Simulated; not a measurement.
# Effective band structure of MoSi₂

MoSi₂, hexagonal, space group P6₂22 (No. 180), with a = 4.585 Å and c = 6.580 Å. The primitive cell is three times as large as that of a simpler lattice with three atoms a cell, if the elements that take turns on its sites are counted as one. Each dot is a state; its area is the share of a small-cell state that it holds at that k. Calculated with the r²SCAN functional (a plane-wave cutoff of 500 eV and 12 × 12 × 6 k-points). Zero is the highest filled state on the path. Labels are those of the small cell's zone, taken as ideal.

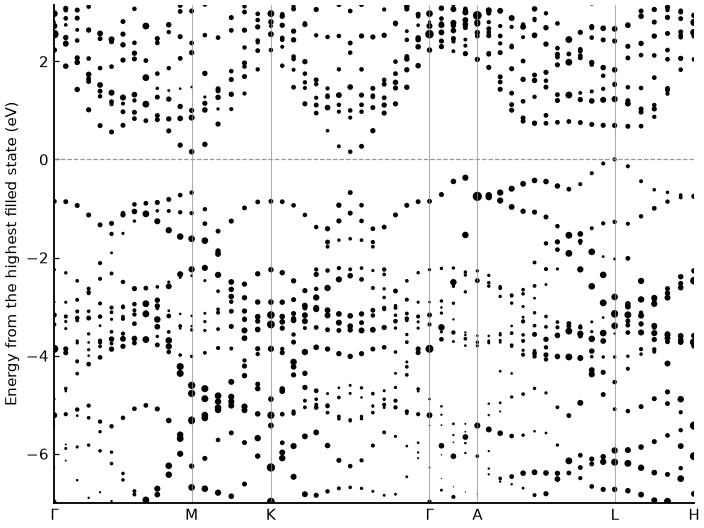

Between −5.0 eV and the highest filled state on the path, 3 % of the weight lies in levels that hold at least 0.8 of a state (levels at one energy counted together), and 71 % in levels under half. Levels that share a state thus hold most of the filled weight in this range. Deeper bands aren't counted, and may be mixed less or more. The gap on this path is 0.16 eV.

## Exercises

1. Why are some of the bands faint?

## Answers

1. The true cell is three times as large, so three wave vectors of the small cell fold onto one, and the order mixes their states. A state's shares over them add up to one. A state that is faint here has its weight at the others.

Gaps from this functional are too small as a rule. Spin–orbit coupling is left out.

Cost of the run (SCF, states at listed k-points, bands and DOS, r2SCAN, Si2Mo, 9 atoms, k-mesh 12×12×6, cutoff 500 eV, dense mesh 12×12×8): 51 s of wall time on 4 threads of Arm Neoverse V2, shared host.
